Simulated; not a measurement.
# The crystal structure of PdS

PdS in the tetragonal space group P4₂/m, with a = 6.512 Å and c = 6.668 Å. This is the relaxed structure, by PBE.

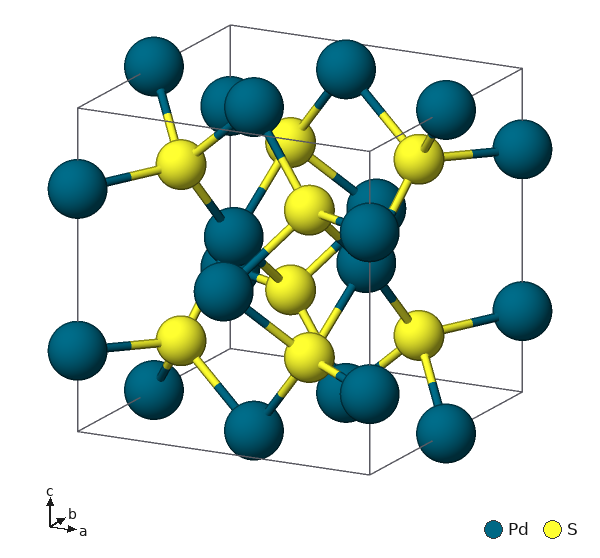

An atom on a face belongs half to this cell, one on an edge a quarter and one at a corner an eighth, since the neighbouring cells share it. That gives:

| element | place | drawn | share of each | atoms |
| --- | --- | --- | --- | --- |
| Pd | on an edge | 12 | 1/4 | 3 |
| Pd | on a face | 6 | 1/2 | 3 |
| Pd | inside | 2 | 1 | 2 |
| S | inside | 8 | 1 | 8 |

So the cell holds 8 Pd and 8 S, which is eight formula units of PdS.

Its volume is 282.77 Å³ and the atoms in it weigh 1107.84 u, so the density is 1107.84 × 1.6605 / 282.77 = 6.51 g/cm³.

The run (cell relaxation, PBE, PdS, 16 atoms, k-mesh 6×6×6, cutoff 420 eV) took 68 s on 8 threads of Arm Neoverse V2, shared host.
